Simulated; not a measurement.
## Run report: LuNiSi$_{2}$, single-point calculation

System: LuNiSi$_{2}$ (16 atoms in the cell).
Method: DFT PBEsol, scalar-relativistic, plane waves, PAW, no spin polarisation.

The structure derives from a Materials Project entry. It belongs to a series of runs on one base structure; here: the perfect crystal in a cell of 16 atoms. Figures and captions count atoms from 1; the log counts them from 0 in places.

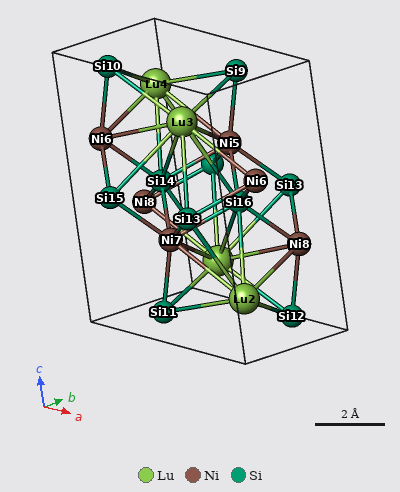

Fig. 1: The structure (ball-and-stick view of the cell of the calculation, seen at an oblique angle; atoms are numbered from 1 in the order of the input). An atom can appear more than once, as a periodic image.

Input file
```yaml
crystal:
  lattice:
    - [3.8506472392, 0.0, 3.8641729109]
    - [3.8506472392, 0.0, -3.8641729109]
    - [-1.9253236196, 8.1756272803, 0.0]
  atoms:
    - { symbol: Lu, position: [0.4271868712, 0.6771868712, 0.208747485] }
    - { symbol: Lu, position: [0.9271868712, 0.1771868712, 0.208747485] }
    - { symbol: Lu, position: [0.5728131288, 0.3228131288, 0.791252515] }
    - { symbol: Lu, position: [0.0728131288, 0.8228131288, 0.791252515] }
    - { symbol: Ni, position: [0.53743298, 0.78743298, 0.6497319198] }
    - { symbol: Ni, position: [0.03743298, 0.28743298, 0.6497319198] }
    - { symbol: Ni, position: [0.46256702, 0.21256702, 0.3502680802] }
    - { symbol: Ni, position: [0.96256702, 0.71256702, 0.3502680802] }
    - { symbol: Si, position: [0.6049222058, 0.8549222058, 0.9196888234] }
    - { symbol: Si, position: [0.1049222058, 0.3549222058, 0.9196888234] }
    - { symbol: Si, position: [0.3950777942, 0.1450777942, 0.0803111766] }
    - { symbol: Si, position: [0.8950777942, 0.6450777942, 0.0803111766] }
    - { symbol: Si, position: [0.749903541, 0.999903541, 0.4996141638] }
    - { symbol: Si, position: [0.249903541, 0.499903541, 0.4996141638] }
    - { symbol: Si, position: [0.250096459, 9.6459e-05, 0.5003858362] }
    - { symbol: Si, position: [0.750096459, 0.500096459, 0.5003858362] }
basis:
  ecutwfc: 420
  xc_grid: 2
kpoints:
  mp_grid: { grid: [4, 4, 3], shift: [0.5, 0.5, 0.0] }
hamiltonian:
  xc: pbesol
scf:
  occupations: { method: gaussian, width: 0.05 }
output:
  forces: true
  stress: true
  eigenvalues: true
```

Run on 8 threads of Intel Xeon (Granite Rapids), 32 GiB of memory available, shared host.

Run as:
```bash
dft run input.yaml --threads 8 --pin off --max-ram 14336MiB --backend cpu --events-out ev --progress --plain --runs-dir out
```

Log
```
Engine: dft, x86_64-unknown-linux-gnu
Pseudopotentials: kind: paw
Pseudopotential: Lu, paw, valence charge 25, recommended cutoff 420 eV (normal), Lu.paw
Pseudopotential: Ni, paw, valence charge 18, recommended cutoff 420 eV (normal), Ni.paw
Pseudopotential: Si, paw, valence charge 4, recommended cutoff 420 eV (normal), Si.paw
Functional definition: PBEsol
  exchange = pbesol_x
  correlation = pbesol_c
Crystal: 16 atoms, lattice volume = 243.300 Å³
Basis set: ecut = 420 eV, 4721 PW (Γ), exchange–correlation on 80×80×120 points (8 copies of the dense FFT grid, shifted against one another)
Bands: 123, of which v1, the nominal top of the filled ones, is band 102 counted from 1 (101 counted from 0)
Symmetry: 8 space group operations
Space group: Cmcm (ITA 63), of the structure as read, at distance tolerance 6.2e-5 Å
k-points: 16 of 48
Non-local potential: Lu, projectors of the file, l = 0: 3, l = 1: 2, l = 2: 2, l = 3: 3
Non-local potential: Ni, projectors of the file, l = 0: 3, l = 1: 2, l = 2: 3, l = 3: 1
Non-local potential: Si, projectors of the file, l = 0: 2, l = 1: 2, l = 2: 2
PAW form: soft (Blöchl's): semilocal exchange-correlation on the pseudo side does not see the compensation charge
PAW frozen core: Lu, regenerated for the run's functional, and the local potential with it (the file was generated under x = pbe(κ = 0.804, μ = 0.2195149727645171), c = pbe(β = 0.06672455060314922))
PAW frozen core: Ni, regenerated for the run's functional, and the local potential with it (the file was generated under x = pbe(κ = 0.804, μ = 0.2195149727645171), c = pbe(β = 0.06672455060314922))
PAW frozen core: Si, regenerated for the run's functional, and the local potential with it (the file was generated under x = pbe(κ = 0.804, μ = 0.2195149727645171), c = pbe(β = 0.06672455060314922))
PAW one-centre angular grid: Lu, 590 points (default); XC on 64 Gauss nodes
PAW one-centre angular grid: Ni, 590 points (default); XC on 64 Gauss nodes
PAW one-centre angular grid: Si, 110 points (default); XC on 64 Gauss nodes
Initial density: superposition of atomic densities (neutral atoms: chi_scale 0, normalization atom), corrected by the library's trained network
Initial wavefunctions: pseudopotential atomic-orbital guess
Functional: x = pbesol(κ = 0.804, μ = 0.12345679012345678), c = pbesol(β = 0.046)
SCF iter   1: F=—  HF=-86651.611934 eV  |F-HF|=—  |Δ(HF+E_count)|=         —  Δρ=1.13e-2  dr2=2.20e-1  ethr=1.77e-3  ⟨swp⟩=7.1  Hψ=9365  notcnv=0  defer=54
preconditioner: auto → Kerker (q_TF=auto, 2.649 Å⁻¹)  [metal: Δε(μ)=0.041 eV  Ē_g=10.558 eV  σ=0.050 eV  W_gap=0.41  n_scr=84 (ndim 8)  ℏωp=30.5 eV  f_vac=0.000  D(μ)=7.50/eV (n_scr^D=52)]
SCF iter   2: F=—  HF=-86651.570443 eV  |F-HF|=—  |Δ(HF+E_count)|=   4.15e-2  Δρ=2.87e-3  dr2=3.21e-2  ethr=1.08e-4  ⟨swp⟩=2.9  Hψ=4103  notcnv=0  defer=220
SCF iter   3: F=—  HF=-86651.565503 eV  |F-HF|=—  |Δ(HF+E_count)|=   4.94e-3  Δρ=1.17e-3  dr2=7.18e-3  ethr=1.57e-5  ⟨swp⟩=2.0  Hψ=2966  notcnv=0  defer=220
SCF iter   4: F=—  HF=-86651.564810 eV  |F-HF|=—  |Δ(HF+E_count)|=   6.93e-4  Δρ=1.02e-3  dr2=3.48e-3  ethr=3.52e-6  ⟨swp⟩=3.0  Hψ=3823  notcnv=0  defer=220
SCF iter   5: F=—  HF=-86651.562624 eV  |F-HF|=—  |Δ(HF+E_count)|=   2.19e-3  Δρ=2.65e-4  dr2=2.08e-4  ethr=1.70e-6  ⟨swp⟩=3.0  Hψ=3740  notcnv=0  defer=220
SCF iter   6: F=—  HF=-86651.562601 eV  |F-HF|=—  |Δ(HF+E_count)|=   2.32e-5  Δρ=4.04e-4  dr2=2.26e-4  ethr=1.02e-7  ⟨swp⟩=2.9  Hψ=4030  notcnv=0  defer=220
SCF iter   7: F=—  HF=-86651.562566 eV  |F-HF|=—  |Δ(HF+E_count)|=   3.47e-5  Δρ=8.69e-5  dr2=1.02e-5  ethr=1.02e-7  ⟨swp⟩=2.2  Hψ=3110  notcnv=0  defer=220
SCF iter   8: F=—  HF=-86651.562581 eV  |F-HF|=—  |Δ(HF+E_count)|=   1.51e-5  Δρ=3.64e-5  dr2=1.73e-6  ethr=4.99e-9  ⟨swp⟩=2.2  Hψ=3351  notcnv=0  defer=220
SCF iter   9: F=—  HF=-86651.562581 eV  |F-HF|=—  |Δ(HF+E_count)|=   3.55e-7  Δρ=1.21e-5  dr2=1.93e-7  ethr=8.49e-10  ⟨swp⟩=2.0  Hψ=3230  notcnv=0  defer=220
SCF iter  10: F=-86651.562581 eV  HF=-86651.562581 eV  |F-HF|=1.38e-8  |Δ(HF+E_count)|=   3.60e-8  Δρ=2.61e-6  dr2=1.01e-8  ethr=4.90e-11  ⟨swp⟩=14.6  Hψ=13421  notcnv=0
SCF 1 converged in 10 iterations: F = -86651.562581 eV  dr2 = 1.01e-8
  greatest PAW one-centre occupation: 1.001 electrons in one spin orbital (limit 2), on the Ni atom at site 7 (counted from 0), in its partial waves of l = 1
```

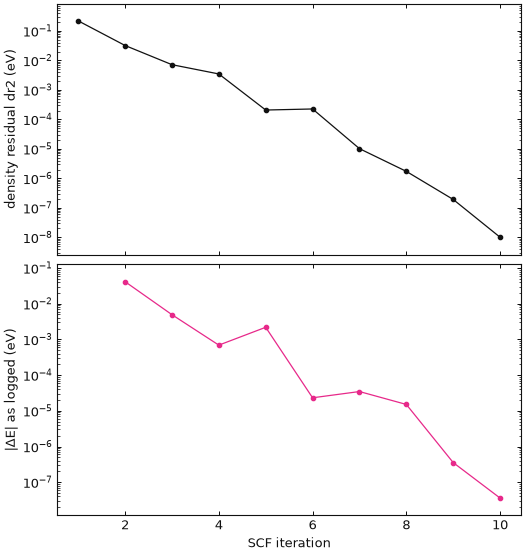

Fig. 2: Convergence of the self-consistent field: density residual dr2 and size of the energy change against the SCF iteration. The residual falls almost steadily, with no more than small rises.

```
SCF converged after 10 iterations
Free energy (F): -86651.562581 eV
Harris-Foulkes:  -86651.562581 eV  (|F-HF|=1.38e-8)
Internal energy: -86651.553527 eV  (E = F + TS)
E sigma→0 (E₀):  -86651.558054 eV
Entropy (-TS):   -0.009054 eV (-0.566 meV/atom)
Fermi energy:    14.880543 eV
--- Per-component energies (eV) ---
  E_band       = -1014.067083
  E_kinetic    = 3177.809720
  E_local      = -46245.780336  (includes V_loc(G=0)·N_el)
  E_nonlocal   = 5058.818917
  E_hartree    = 19787.259722
  E_xc         = -1666.560428
  E_vxc        = -1875.472770  (∫ρ·V_xc dr)
  E_paw        = -39384.951157  (= ΣΔE_a)
  E_vpaw       = -703.949128  (= ΣTr[D̂ρ^β])
  E_aug_tail   = 0.002184  (compensation charges beyond the density's cutoff)
  E_ewald      = -27383.962460
  E_core_change = 5.810311  (= ΣΔE_core)
  E_smearing   = -0.009054  (= −TS)
  E_closure    = 0.000000  (closes the sum)
  Σ components = -86651.562581   (vs F -86651.562581, Δ=0.00e0)
--- Forces (eV/Å), atoms counted from 1 ---
  atom   1  Lu     0.00965008    -0.01179036    -0.00000000
  atom   2  Lu     0.00965008    -0.01179036    -0.00000000
  atom   3  Lu    -0.00965008     0.01179036     0.00000000
  atom   4  Lu    -0.00965008     0.01179036     0.00000000
  atom   5  Ni    -0.01616538    -0.02960703    -0.00000000
  atom   6  Ni    -0.01616538    -0.02960703    -0.00000000
  atom   7  Ni     0.01616538     0.02960703     0.00000000
  atom   8  Ni     0.01616538     0.02960703     0.00000000
  atom   9  Si     0.01822734     0.01746159    -0.00000000
  atom  10  Si     0.01822734     0.01746159    -0.00000000
  atom  11  Si    -0.01822734    -0.01746159     0.00000000
  atom  12  Si    -0.01822734    -0.01746159     0.00000000
  atom  13  Si     0.01841334     0.01649734     0.00000000
  atom  14  Si     0.01841334     0.01649734     0.00000000
  atom  15  Si    -0.01841334    -0.01649734    -0.00000000
  atom  16  Si    -0.01841334    -0.01649734    -0.00000000
  max |Σ_I F_I| component: 6.94e-18 eV/Å
--- Stress (GPa, compression-positive) ---
        0.334018      -0.149016       0.000000
       -0.149016      -0.290683       0.000000
        0.000000       0.000000      -0.071595
  P = ⅓ Tr σ = -0.0094 GPa (-0.094 kbar)
--- Band table (eV; the first three rows and the last of 16) ---
  k-point 0: bands = ["-88.5483", "-88.5483", "-88.5483", "-88.5483", "-49.1607", "-49.1601", "-49.1601", "-49.1598", "-49.0780", "-49.0780", "-49.0778", "-49.0774", "-49.0646", "-49.0646", "-49.0645", "-49.0641", "-40.9716", "-40.9699", "-40.9671", "-40.9671", "-11.8103", "-11.7591", "-11.7591", "-11.7389", "-11.7314", "-11.7314", "-11.6932", "-11.6932", "-11.6718", "-11.6613", "-11.6160", "-11.6008", "2.7731", "4.1698", "6.0267", "6.0267", "6.4271", "6.4271", "7.1351", "8.6967", "8.6967", "8.7111", "9.7956", "9.9891", "10.0940", "10.1374", "10.1597", "10.1614", "10.1619", "10.1619", "10.1758", "10.1805", "10.1829", "10.1829", "10.1835", "10.1882", "10.1882", "10.1902", "10.1938", "10.1973", "10.2058", "10.2058", "10.2172", "10.2173", "10.2173", "10.2201", "10.2201", "10.2202", "10.2308", "10.2308", "10.2544", "10.3498", "10.6108", "10.6371", "10.6371", "11.0069", "11.5040", "11.5876", "11.5876", "11.6884", "11.7477", "11.7477", "11.9701", "12.0290", "12.2319", "12.2659", "12.2659", "12.3614", "12.3614", "12.4070", "12.5019", "12.6127", "12.6127", "12.7501", "13.0635", "13.0951", "13.0951", "13.1244", "13.1244", "13.9152", "14.0188", "14.1989", "15.1333", "15.8248", "16.5378", "16.5833", "16.7284", "17.0831", "17.0831", "17.4069", "17.5323", "18.0698", "18.0698", "18.0818", "18.1553", "18.4606", "19.4071", "19.4071", "19.6654", "19.6654", "19.7428", "19.9227", "19.9508"]
  k-point 1: bands = ["-88.5483", "-88.5483", "-88.5483", "-88.5483", "-49.1606", "-49.1601", "-49.1601", "-49.1599", "-49.0780", "-49.0780", "-49.0778", "-49.0774", "-49.0646", "-49.0646", "-49.0645", "-49.0641", "-40.9716", "-40.9699", "-40.9671", "-40.9671", "-11.8057", "-11.7590", "-11.7590", "-11.7437", "-11.7314", "-11.7314", "-11.6932", "-11.6932", "-11.6720", "-11.6610", "-11.6157", "-11.6010", "2.9581", "3.7929", "6.0236", "6.0236", "6.4280", "6.4280", "7.9166", "8.6905", "8.7169", "8.7169", "9.1056", "9.9998", "10.0922", "10.1425", "10.1546", "10.1612", "10.1612", "10.1660", "10.1772", "10.1813", "10.1827", "10.1827", "10.1859", "10.1894", "10.1894", "10.1950", "10.1995", "10.2006", "10.2055", "10.2055", "10.2093", "10.2120", "10.2176", "10.2176", "10.2207", "10.2207", "10.2251", "10.2292", "10.2292", "10.3877", "10.4371", "10.5990", "10.5990", "11.0414", "11.2951", "11.5988", "11.5988", "11.6696", "11.7370", "11.7370", "11.9022", "12.0273", "12.2327", "12.2651", "12.2651", "12.3683", "12.3683", "12.4069", "12.4959", "12.6118", "12.6118", "12.6486", "13.1120", "13.1120", "13.1216", "13.1216", "13.5258", "13.7320", "14.0469", "15.2699", "15.3964", "15.7130", "15.8470", "16.4865", "16.7972", "17.1032", "17.1032", "17.2486", "17.4418", "18.0814", "18.0814", "18.3412", "18.5987", "19.2600", "19.3150", "19.3523", "19.4557", "19.4724", "19.4724", "19.6176", "19.6177"]
  k-point 2: bands = ["-88.5483", "-88.5483", "-88.5483", "-88.5483", "-49.1606", "-49.1601", "-49.1601", "-49.1599", "-49.0780", "-49.0780", "-49.0778", "-49.0774", "-49.0646", "-49.0646", "-49.0645", "-49.0641", "-40.9716", "-40.9699", "-40.9671", "-40.9671", "-11.8076", "-11.7594", "-11.7594", "-11.7417", "-11.7314", "-11.7314", "-11.6927", "-11.6927", "-11.6720", "-11.6611", "-11.6158", "-11.6009", "2.8742", "3.9453", "6.0452", "6.0452", "6.4222", "6.4222", "7.5523", "8.5837", "8.5837", "8.7044", "9.4513", "9.9957", "10.0927", "10.1433", "10.1564", "10.1647", "10.1691", "10.1691", "10.1754", "10.1775", "10.1775", "10.1819", "10.1841", "10.1841", "10.1879", "10.1908", "10.1958", "10.1983", "10.2061", "10.2061", "10.2127", "10.2148", "10.2178", "10.2178", "10.2222", "10.2222", "10.2326", "10.2326", "10.2417", "10.3732", "10.4662", "10.8861", "10.8861", "11.0413", "11.3779", "11.5001", "11.5001", "11.7515", "11.7949", "11.8111", "11.8111", "12.0285", "12.2475", "12.2861", "12.2861", "12.3455", "12.3455", "12.4794", "12.5342", "12.5402", "12.5915", "12.5915", "12.9279", "12.9279", "13.1869", "13.1869", "13.4120", "13.8084", "14.0458", "14.8044", "15.2451", "15.7571", "16.1749", "16.5355", "16.6676", "16.9185", "16.9185", "17.3799", "17.4797", "18.4205", "18.4205", "18.4260", "18.5343", "18.6402", "18.6402", "18.7314", "19.2578", "19.4977", "19.5981", "19.8507", "19.8507"]
  k-point 15: bands = ["-88.5483", "-88.5483", "-88.5483", "-88.5483", "-49.1604", "-49.1602", "-49.1601", "-49.1600", "-49.0781", "-49.0779", "-49.0777", "-49.0777", "-49.0648", "-49.0647", "-49.0643", "-49.0642", "-40.9696", "-40.9692", "-40.9689", "-40.9677", "-11.7881", "-11.7828", "-11.7707", "-11.7608", "-11.7539", "-11.7309", "-11.6954", "-11.6926", "-11.6432", "-11.6395", "-11.6201", "-11.6072", "4.0924", "4.6513", "5.0747", "5.2164", "5.2735", "6.2109", "7.1486", "8.8145", "9.2850", "9.2877", "10.0688", "10.0828", "10.0908", "10.1048", "10.1456", "10.1606", "10.1617", "10.1682", "10.1722", "10.1723", "10.1799", "10.1860", "10.1877", "10.1895", "10.1909", "10.1938", "10.1943", "10.1948", "10.1957", "10.1989", "10.2035", "10.2056", "10.2199", "10.2291", "10.2314", "10.2319", "10.2371", "10.2564", "10.4293", "10.5029", "10.6932", "10.6979", "10.7706", "10.9102", "10.9164", "11.1821", "11.2981", "11.3389", "11.3959", "11.4702", "11.5898", "12.1496", "12.1609", "12.2494", "12.3320", "12.3595", "12.3623", "12.3929", "12.5096", "12.6505", "12.8647", "13.0523", "13.0766", "13.2874", "13.9200", "13.9774", "14.0207", "14.1233", "14.4175", "14.7906", "15.1598", "15.6602", "16.1523", "16.6075", "16.7103", "16.7184", "17.1824", "17.2113", "17.2987", "17.4043", "17.8238", "18.0329", "18.1050", "18.4885", "18.6371", "18.8500", "18.9577", "19.0419", "19.0754", "19.4778", "19.5096"]
```

Results in brief

| quantity | value |
| --- | --- |
| outcome | converged |
| space group (tolerance 0.01 Å) | Cmcm (63) |
| electrons treated | 204 |
| free energy | −86651.5626 eV |
| Fermi energy | 14.881 eV |
| gap on the k-point mesh | none (metallic) |
| pressure | −0.01 GPa |
| largest force (length of the vector) | 0.034 eV/Å |
| wall time | 4.1 s (CPU time 24 s) |
| peak memory | 1.6 GiB |

Remarks

The run has no spin polarisation, so a magnetic state may lie lower.
